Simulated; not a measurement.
# Single-point calculation, with input and output: C$_{2}$H$_{4}$FMg (charge +1)

The run: single-point calculation of C$_{2}$H$_{4}$FMg, charge +1. Method and program: RHF-CCSD(T), frozen core/def2-TZVPP.

The geometry is a minimum found at another level. The geometry comes from this level: PBE0-D4/def2-TZVP.

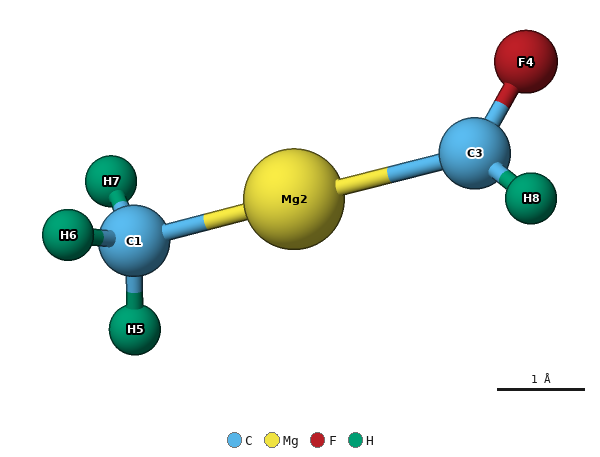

**Figure 1.** The input geometry (ball-and-stick view, seen at a tilt; atoms are numbered from 1 in the order of the input). Sticks mark near contacts.

### The input
```yaml
crystal:
  periodic: [false, false, false]
  atoms:
    - {symbol: C, position_ang: [-0.810820, 1.608266, -0.671786]}
    - {symbol: Mg, position_ang: [0.028537, -0.115690, 0.044527]}
    - {symbol: C, position_ang: [0.960774, -2.072963, 0.856119]}
    - {symbol: F, position_ang: [2.207908, -2.155537, 1.030163]}
    - {symbol: H, position_ang: [-1.447226, 1.388089, -1.531127]}
    - {symbol: H, position_ang: [-1.417598, 2.081332, 0.102802]}
    - {symbol: H, position_ang: [-0.030313, 2.305693, -0.981856]}
    - {symbol: H, position_ang: [0.508738, -3.039190, 1.151157]}
basis:
  gaussian: {orbitals: def2-TZVPP}
total_charge: 1
correlation: {method: ccsd_t}
```

Machine: 2 threads of Arm Neoverse V2, 23 GiB of memory available, shared host.

Command:
```bash
dft run in.yaml --threads 2 --pin off --events-out ev --progress --plain --max-ram 4352MiB
```

### Log
```
Functional definition: HF
  name "HF"
  cite "Fock, Z. Phys. 61, 126 (1930) doi:10.1007/BF01340294"
  parent pbe
  exchange = exact_x
  correlation = 0
1173 factors; integrals over basis functions are off by at most 9.7e-4 eV
mean field evaluation 1: about -10248.7077 eV, gradient 5.5e1 eV
mean field evaluation 2: about -10248.8003 eV, gradient 5.5e1 eV
mean field evaluation 4: about -10254.6881 eV, gradient 3.9e0 eV
mean field evaluation 8: about -10254.7519 eV, gradient 2.8e-1 eV
mean field evaluation 16: about -10254.7525 eV, gradient 9.8e-7 eV
mean field -10254.75248346 eV, -376.8552028462 hartree, gradient 9.8e-7 eV, S^2 0.000000; 0 other end points of the search recorded, 0 dependent functions left out
4 core orbitals not correlated: weight in the atoms' cores, before any rotation towards them, 1.000 or more for the frozen orbitals, at most 0.000 for the correlated occupied ones
reference -10254.75248346 eV, -376.8552028462 hartree; 14, 14 occupied and 163, 163 virtual orbitals, 1173 factors
second order -20.53167297 eV of doubles, -0.00000000 eV of singles
cycle   1  -20.95139551 eV  change   -4.2e-1 eV  update   1.0e-1
cycle   2  -21.39415711 eV  change   -4.4e-1 eV  update   3.2e-2
cycle   3  -21.52776709 eV  change   -1.3e-1 eV  update   2.0e-2
cycle   4  -21.51442998 eV  change    1.3e-2 eV  update   6.1e-3
cycle   5  -21.51312244 eV  change    1.3e-3 eV  update   2.7e-3
cycle   6  -21.51369321 eV  change   -5.7e-4 eV  update   1.0e-3
cycle   7  -21.51374322 eV  change   -5.0e-5 eV  update   4.2e-4
cycle   8  -21.51358442 eV  change    1.6e-4 eV  update   1.2e-4
cycle   9  -21.51360255 eV  change   -1.8e-5 eV  update   4.6e-5
cycle  10  -21.51363462 eV  change   -3.2e-5 eV  update   1.5e-5
```

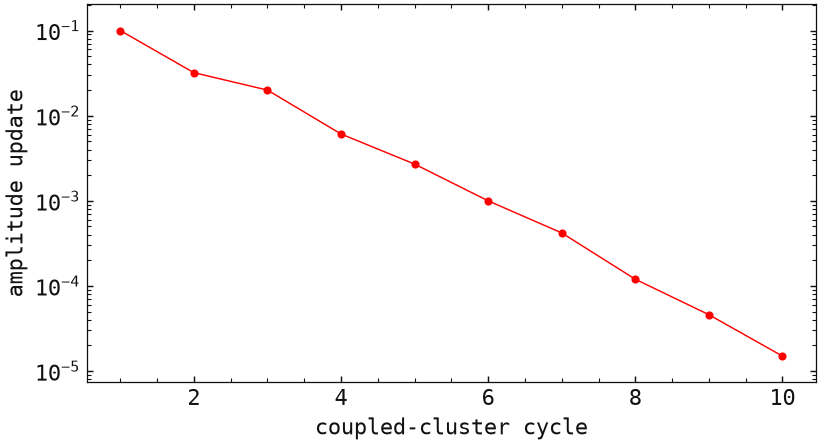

**Figure 2.** Convergence of the coupled-cluster equations: amplitude update against the coupled-cluster cycle. The residual falls at every step.

```
perturbative correction -0.64345259 eV, -0.0236464465 hartree
Total energy: -10276.90957067 eV, -377.6694607827 hartree
```

### Key numbers

| quantity | value |
| --- | --- |
| outcome | converged |
| total energy | −10276.9096 eV |
| mean-field energy | −10254.7525 eV |
| CCSD correlation | −21.5136 eV |
| (T) correction | −0.6435 eV |
| T1 diagnostic | 0.014 |
| SCF solution under orbital rotations | stable |
| wall time | 61 s (CPU time 2 min) |
| peak memory | 2 GiB |
